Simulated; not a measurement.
Mn: single-point calculation

Mn (P6₃/mmc, 2 atoms in the cell), computed with DFT, PBE, PAW with the program's default frozen-core files, scalar-relativistic, spin-polarised.

The structure derives from a Materials Project entry. It belongs to a series of runs on one base structure; here: total moment held at 0.2 μB, PAW files.

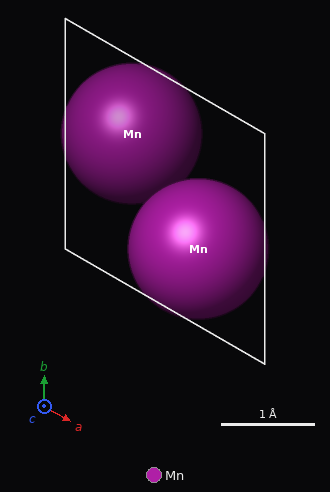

*The input geometry (spheres-only view of the cell of the calculation, along the c axis).*

### Summary

```csv
quantity,value
outcome,converged
space group (tolerance 0.01 Å),P6₃/mmc (194)
electrons treated,30
free energy,−7797.5798 eV
Fermi energy,20.169 eV
net moment of the cell,0.20 μB
integrated absolute moment,0.20 μB
pressure,−1.10 GPa
largest force (length of the vector),under 0.001 eV/Å
hardware,"1 thread of Intel Xeon (Granite Rapids), 16 GiB of memory available, shared host"
wall time,5.8 s
peak memory,0.43 GiB
```

### Notes

The program warns: the SCF threshold is looser than advised for the printed stress.

### The input
```yaml
crystal:
  lattice:
    - [2.4836457705, 0.0, 0.0]
    - [-1.2418228852, 2.1509003313, 0.0]
    - [0.0, 0.0, 4.026195]
  atoms:
    - { symbol: Mn, position: [0.6666666667, 0.3333333333, 0.75], spin: 0.1 }
    - { symbol: Mn, position: [0.3333333333, 0.6666666667, 0.25], spin: 0.1 }
magnetization:
  spin_polarized: true
  initial_magnetization: 0.2
  spin_locking: { lock_magnetization: hard }
kpoints:
  mp_grid: { grid: [15, 15, 8] }
scf:
  occupations: { method: fermi_dirac, width: 0.05 }
  lower_state_search: "off"
hamiltonian:
  xc: pbe
  pseudopotentials: { kind: paw }
output:
  forces: true
  stress: true
  eigenvalues: true
  write_density: true
  write_potential: true
  elf: true
  volumetric_format: npy
```

Launched with:
```bash
dft run input.yaml --threads 1 --pin off --max-ram 3072MiB --backend cpu --events-out ev --progress --plain --runs-dir out
```

### The program's output
```
Warning: output.stress: scf.convergence.dr2_threshold = 1e-7 eV (the SCF's general default) is looser than the 2e-10 eV advised for a printed stress (1e-10 eV for each atom of the cell: 2). What an SCF threshold leaves in a stress goes as its square root, and in the free energy as the threshold itself, and one threshold admits the most on a small cell: of the crystals measured, under no hybrid functional and no lock of the moments, on runs that ended without the residual-converged pass, on stresses that held no estimate of that error, the worst erred by over 100 MPa in a component at 1e-7 eV an atom and by under 5 at 1e-10. Set scf.convergence.dr2_threshold to 2e-10 eV or tighter. The threshold is an SCF's pass mark: one that does not reach it within its budget of iterations ends unconverged, or closes short of it on a stop that the run arms, and scf.convergence.dr2_threshold's page says what that costs each kind of run
Engine: dft, x86_64-unknown-linux-gnu
Pseudopotentials: kind: paw
Pseudopotential: Mn, paw, valence charge 15, recommended cutoff 420 eV (normal), Mn.paw
Functional definition: PBE
  parameter kappa = 0.804
  parameter beta = 0.06672455060314922
  exchange = pbe_x(kappa = kappa, mu = beta*pi^2/3)
  correlation = pbe_c(beta = beta)
Crystal: 2 atoms, lattice volume = 21.508 Å³
Basis set: ecut = 420 eV, 391 PW (Γ), exchange–correlation on 36×36×54 points (8 copies of the dense FFT grid, shifted against one another)
Bands: 20, of which v1, the nominal top of the filled ones, is band 15 counted from 1 (14 counted from 0)
Symmetry: 24 space group operations
Space group: P63/mmc (ITA 194), of the structure as read, at distance tolerance 2.8e-5 Å
Magnetic group: BNS 194.263 (UNI 1493), of the structure as read, at distance tolerance 2.8e-5 Å
k-points: 135 of 1800
Non-local potential: Mn, projectors of the file, l = 0: 3, l = 1: 2, l = 2: 3, l = 3: 1
PAW form: soft (Blöchl's): semilocal exchange-correlation on the pseudo side does not see the compensation charge
PAW one-centre angular grid: Mn, 590 points (default); XC on 64 Gauss nodes
Initial density: superposition of atomic densities (chi_scale 0.1, normalization cell)
Starting moments: Σ|m| = 0.2 μB on 2 of 2 sites
Initial wavefunctions: pseudopotential atomic-orbital guess
Functional: x = pbe(κ = 0.804, μ = 0.2195149727645171), c = pbe(β = 0.06672455060314922)
SCF iter   1: F=—  HF=-7798.287095 eV  |F-HF|=—  |Δ(HF+E_count)|=         —  Δρ=6.60e-2 (↑6.60e-2 ↓6.52e-2)  dr2=2.61e0  dr2_m=1.92e-4  M=0.200 μB ∫|m|=0.200 μB  β_m=0.30  ethr=3.10e-3  ⟨swp⟩=3.3  Hψ=19447  notcnv=0
preconditioner: auto → none  [metal: Δε(μ)=0.007 eV  Ē_g=4.820 eV  σ=0.050 eV  W_gap=0.04  n_scr=2 (ndim 8)  ℏωp=30.0 eV  f_vac=0.000  D(μ)=2.44/eV (n_scr^D=34)  sad-step TF]
SCF iter   2: F=—  HF=-7797.709506 eV  |F-HF|=—  |Δ(HF+E_count)|=   5.78e-1  Δρ=2.63e-2 (↑2.59e-2 ↓2.63e-2)  dr2=4.61e-1  dr2_m=7.60e-5  M=0.200 μB ∫|m|=0.200 μB  β_m=0.39  ethr=3.10e-3  ⟨swp⟩=3.1  Hψ=11065  notcnv=0  defer=44
SCF iter   3: F=—  HF=-7797.576744 eV  |F-HF|=—  |Δ(HF+E_count)|=   1.33e-1  Δρ=6.17e-3 (↑6.10e-3 ↓6.17e-3)  dr2=1.04e-2  dr2_m=2.84e-5  M=0.200 μB ∫|m|=0.200 μB  β_m=0.61  ethr=1.54e-3  ⟨swp⟩=2.0  Hψ=8368  notcnv=0  defer=44
SCF iter   4: F=—  HF=-7797.579102 eV  |F-HF|=—  |Δ(HF+E_count)|=   2.36e-3  Δρ=2.67e-3 (↑2.67e-3 ↓2.47e-3)  dr2=3.06e-3  dr2_m=7.08e-6  M=0.200 μB ∫|m|=0.200 μB  β_m=0.80  ethr=3.47e-5  ⟨swp⟩=2.7  Hψ=12515  notcnv=0  defer=42
SCF iter   5: F=—  HF=-7797.579834 eV  |F-HF|=—  |Δ(HF+E_count)|=   7.32e-4  Δρ=5.14e-4 (↑5.14e-4 ↓4.80e-4)  dr2=1.04e-4  dr2_m=6.73e-7  M=0.200 μB ∫|m|=0.200 μB  β_m=0.75  ethr=1.02e-5  ⟨swp⟩=2.0  Hψ=8408  notcnv=0  defer=42
SCF iter   6: F=—  HF=-7797.579803 eV  |F-HF|=—  |Δ(HF+E_count)|=   3.13e-5  Δρ=1.04e-4 (↑9.64e-5 ↓1.04e-4)  dr2=2.64e-6  dr2_m=2.13e-7  M=0.200 μB ∫|m|=0.200 μB  β_m=0.67  ethr=3.47e-7  ⟨swp⟩=2.9  Hψ=9555  notcnv=0  defer=42
SCF iter   7: F=—  HF=-7797.579799 eV  |F-HF|=—  |Δ(HF+E_count)|=   3.36e-6  Δρ=4.14e-5 (↑2.59e-5 ↓4.14e-5)  dr2=3.99e-7  dr2_m=1.02e-7  M=0.200 μB ∫|m|=0.200 μB  β_m=0.83  ethr=8.80e-9  ⟨swp⟩=1.8  Hψ=7436  notcnv=0  defer=42
iter 8 did not close the SCF: its close was put off for a magnetic moment that had not settled (scf_convergence_deferred on its scf_iter line)
SCF iter   8: F=-7797.579799 eV  HF=-7797.579799 eV  |F-HF|=1.48e-8  |Δ(HF+E_count)|=   1.71e-7  Δρ=1.14e-5 (↑1.14e-5 ↓7.67e-6)  dr2=3.25e-8  dr2_m=7.44e-9  M=0.200 μB ∫|m|=0.200 μB  β_m=0.92  ethr=3.33e-10  ⟨swp⟩=9.2  Hψ=37034  notcnv=0
iter 9 did not close the SCF: its close was put off for a magnetic moment that had not settled (scf_convergence_deferred on its scf_iter line)
SCF iter   9: F=-7797.579799 eV  HF=-7797.579799 eV  |F-HF|=1.69e-10  |Δ(HF+E_count)|=   9.01e-9  Δρ=9.68e-7 (↑9.68e-7 ↓9.40e-7)  dr2=6.90e-11  dr2_m=1.58e-10  M=0.200 μB ∫|m|=0.200 μB  β_m=0.96  ethr=1.08e-10  ⟨swp⟩=4.9  Hψ=29991  notcnv=0
SCF iter  10: F=-7797.579799 eV  HF=-7797.579799 eV  |F-HF|=9.09e-13  |Δ(HF+E_count)|=  3.43e-10  Δρ=1.59e-7 (↑1.10e-7 ↓1.59e-7)  dr2=2.28e-12  dr2_m=2.98e-12  M=0.200 μB ∫|m|=0.200 μB  ethr=1.00e-12  ⟨swp⟩=4.0  Hψ=26869  notcnv=0
SCF 1 converged in 10 iterations: F = -7797.579799 eV  dr2 = 2.28e-12
  greatest PAW one-centre occupation: 1.000 electrons in one spin orbital (limit 2), on the Mn atom at site 1 (counted from 0), in its partial waves of l = 0
```

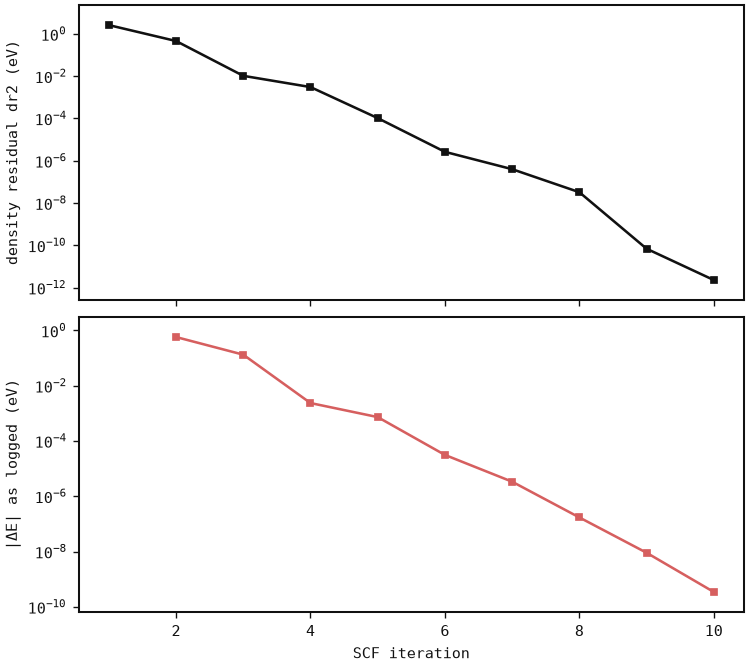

*Convergence of the self-consistent field: density residual dr2 and size of the energy change against the SCF iteration.*

The residual falls at every step.

```
SCF converged after 10 iterations
Stability checked in part: among states of this total moment the steps that led to this state did not find it unstable. No probe was made; neither looks for a lower state of another moment (fixed_total_moment; see scf.lower_state_search)
Magnetization: 0.2000 μB (15.1000 up, 14.9000 down)
Absolute magnetization: 0.2002 μB (∫|ρ↑−ρ↓|, with the PAW one-centre terms)
Spin contamination: 0.0003 ħ² per cell (⟨S²⟩ above its minimum at these occupations)
Per-site moments (μB) at R_I (Å): [(0.0943605980889594, 1.0195283593829112), (0.09436059808895968, 1.0195283593829112)]
Free energy (F): -7797.579799 eV
Harris-Foulkes:  -7797.579799 eV  (|F-HF|=9.09e-13)
Internal energy: -7797.557158 eV  (E = F + TS)
E sigma→0 (E₀):  -7797.568479 eV
Entropy (-TS):   -0.022641 eV (-11.321 meV/atom)
Fermi energy:    20.168685 (↑ 20.197085, ↓ 20.140285) eV
--- Per-component energies (eV) ---
  E_band       = -315.155172
  E_kinetic    = 617.050928
  E_local      = -3125.094431  (includes V_loc(G=0)·N_el)
  E_nonlocal   = 472.533644
  E_hartree    = 1301.232738
  E_xc         = -231.708195
  E_vxc        = -296.964407  (∫ρ·V_xc dr)
  E_paw        = -2592.275377  (= ΣΔE_a)
  E_vpaw       = -585.146257  (= ΣTr[D̂ρ^β])
  E_aug_tail   = -0.000017  (compensation charges beyond the density's cutoff)
  E_ewald      = -4239.296449
  E_smearing   = -0.022641  (= −TS)
  E_closure    = 0.000000  (closes the sum)
  Σ components = -7797.579799   (vs F -7797.579799, Δ=0.00e0)
--- Forces (eV/Å), atoms counted from 1 ---
  atom   1  Mn    -0.00000000     0.00000000     0.00000000
  atom   2  Mn     0.00000000    -0.00000000     0.00000000
  max |Σ_I F_I| component: 1.16e-18 eV/Å
--- Stress (GPa, compression-positive) ---
       -0.950628       0.000000       0.000000
        0.000000      -0.950628       0.000000
        0.000000       0.000000      -1.384412
  P = ⅓ Tr σ = -1.0952 GPa (-10.952 kbar)
--- Band table (eV; the first three rows and the last of 270) ---
  k-point 0 ↑: bands = ["-59.0404", "-58.8802", "-28.0995", "-27.4376", "-27.4376", "-27.3335", "-27.3335", "-27.3230", "11.9324", "15.7045", "19.1641", "19.1869", "19.1869", "19.6562", "19.6562", "20.1828", "20.1828", "20.8318", "21.7410", "21.7410"]
  k-point 1 ↑: bands = ["-59.0344", "-58.8863", "-28.0708", "-27.4337", "-27.4337", "-27.3534", "-27.3375", "-27.3375", "12.0998", "15.6783", "19.1001", "19.1327", "19.1327", "19.5932", "19.5932", "20.3190", "20.3190", "20.3759", "21.7342", "21.7342"]
  k-point 2 ↑: bands = ["-59.0172", "-58.9038", "-27.9887", "-27.4398", "-27.4224", "-27.4224", "-27.3488", "-27.3488", "12.5861", "15.5241", "18.9293", "19.0523", "19.0523", "19.4365", "19.4365", "19.4628", "20.6317", "20.6317", "21.6879", "21.6879"]
  k-point 134 ↓: bands = ["-58.7429", "-58.7429", "-27.8366", "-27.8366", "-27.6762", "-27.6762", "-27.3601", "-27.3601", "17.4511", "17.4511", "17.4673", "17.4673", "18.6002", "18.6002", "20.2522", "20.2522", "21.9038", "21.9038", "27.9370", "27.9370"]
```

### File rho_z.tsv
```
# z_ang	rho[e/angstrom^3]	rho_spin[e/angstrom^3]
# format = dft-planar-average/11
# lattice	2.483645771	-0.000000000	0.000000000
# lattice	-1.241822885	2.150900331	0.000000000
# lattice	0.000000000	0.000000000	4.026195000
# sites	2
# site	25	1.241822885	0.716966777	3.019646250
# site	25	0.000000000	1.433933554	1.006548750
0.000000	3.482574e-1	1.321478e-3
0.149118	3.769605e-1	1.665465e-3
0.298237	4.984687e-1	2.838624e-3
0.447355	8.154186e-1	5.491430e-3
0.596473	1.432415e0	1.039638e-2
0.745592	2.284768e0	1.629945e-2
0.894710	3.021296e0	2.015093e-2
1.043828	3.199417e0	2.088007e-2
1.192947	2.697865e0	1.862073e-2
1.342065	1.844765e0	1.341766e-2
1.491183	1.084119e0	7.666615e-3
1.640302	6.244210e-1	3.915525e-3
1.789420	4.210578e-1	2.123678e-3
1.938538	3.548977e-1	1.406018e-3
2.087657	3.548977e-1	1.406018e-3
2.236775	4.210578e-1	2.123678e-3
2.385893	6.244210e-1	3.915525e-3
2.535012	1.084119e0	7.666615e-3
2.684130	1.844765e0	1.341766e-2
2.833248	2.697865e0	1.862073e-2
2.982367	3.199417e0	2.088007e-2
3.131485	3.021296e0	2.015093e-2
3.280603	2.284768e0	1.629945e-2
3.429722	1.432415e0	1.039638e-2
3.578840	8.154186e-1	5.491430e-3
3.727958	4.984687e-1	2.838624e-3
3.877077	3.769605e-1	1.665465e-3
```

### File v_z.tsv
```
# z_ang	v_es[eV]	v_tot_up[eV]	v_tot_dn[eV]
# format = dft-planar-average/11
# xc	pbe
# density_cutoff_ev	1680
# datasets	Mn=:simpson_from_first_knot:soft
# lattice	2.483645771	-0.000000000	0.000000000
# lattice	-1.241822885	2.150900331	0.000000000
# lattice	0.000000000	0.000000000	4.026195000
# sites	2
# site	25	1.241822885	0.716966777	3.019646250
# site	25	0.000000000	1.433933554	1.006548750
0.000000	1.853623e1	7.280243e0	7.283816e0
0.149118	1.758476e1	6.171895e0	6.183459e0
0.298237	1.468282e1	2.712756e0	2.740885e0
0.447355	1.048562e1	-2.410148e0	-2.368752e0
0.596473	6.223742e0	-7.736787e0	-7.692051e0
0.745592	2.877882e0	-1.204741e1	-1.200832e1
0.894710	9.451338e-1	-1.461276e1	-1.458108e1
1.043828	5.519126e-1	-1.514171e1	-1.511198e1
1.192947	1.723548e0	-1.357235e1	-1.353726e1
1.342065	4.392111e0	-1.007836e1	-1.003570e1
1.491183	8.292213e0	-5.133653e0	-5.089203e0
1.640302	1.266860e1	2.687887e-1	3.045296e-1
1.789420	1.636322e1	4.727043e0	4.746641e0
1.938538	1.830290e1	7.010252e0	7.015976e0
2.087657	1.830290e1	7.010252e0	7.015976e0
2.236775	1.636322e1	4.727043e0	4.746641e0
2.385893	1.266860e1	2.687887e-1	3.045296e-1
2.535012	8.292213e0	-5.133653e0	-5.089203e0
2.684130	4.392111e0	-1.007836e1	-1.003570e1
2.833248	1.723548e0	-1.357235e1	-1.353726e1
2.982367	5.519126e-1	-1.514171e1	-1.511198e1
3.131485	9.451338e-1	-1.461276e1	-1.458108e1
3.280603	2.877882e0	-1.204741e1	-1.200832e1
3.429722	6.223742e0	-7.736787e0	-7.692051e0
3.578840	1.048562e1	-2.410148e0	-2.368752e0
3.727958	1.468282e1	2.712756e0	2.740885e0
3.877077	1.758476e1	6.171895e0	6.183459e0
```

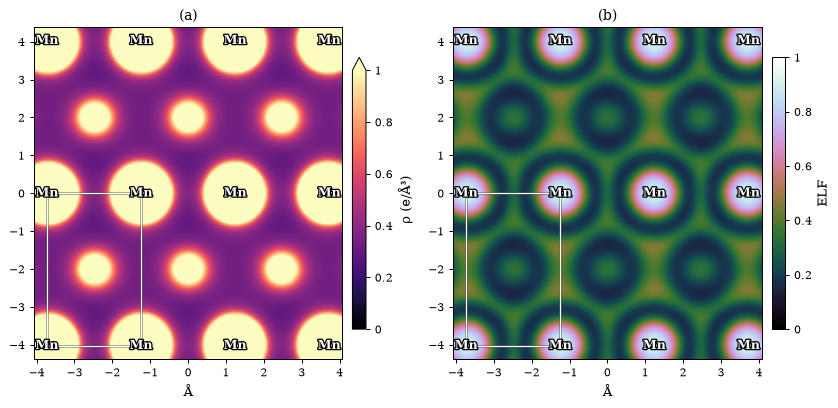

*(a) valence electron density; (b) ELF on the (100) plane of the conventional cell.*

The plane passes through Mn nuclei. Mn–Mn (2.48 Å): the density is about 0.37 e/Å³ at the midpoint; the ELF is about 0.30 at the midpoint (no localised pair between them). Away from the nuclei the density in this plane falls to 0.3 e/Å³ at its lowest. The strong features right at Mn lie inside the PAW spheres (semicore, d or f shells) and say nothing about bonding. The fields are those of the smooth PAW valence density.

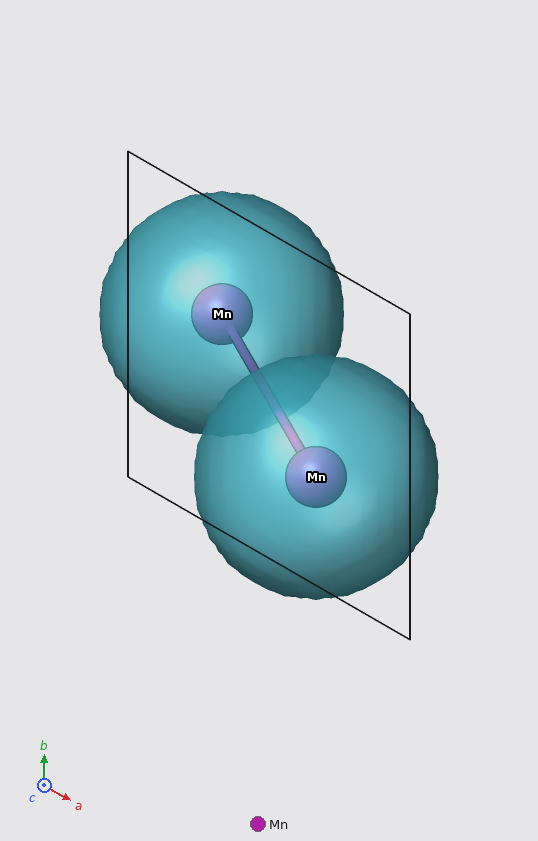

*Isosurface of the valence electron density at 0.6 e/Å³ (cyan), seen along the c axis. Sticks mark near contacts. The outline is the cell set on symmetry axes.*

At this value the density breaks into separate islands; it holds about 80 % of the electrons treated as valence (semicore included). It is pinched off along the Mn–Mn (2.47 Å) contacts. On the grid the lowest density along these lines, outside the cores, is 0.38 e/Å³ (Mn–Mn, 2.47 Å).
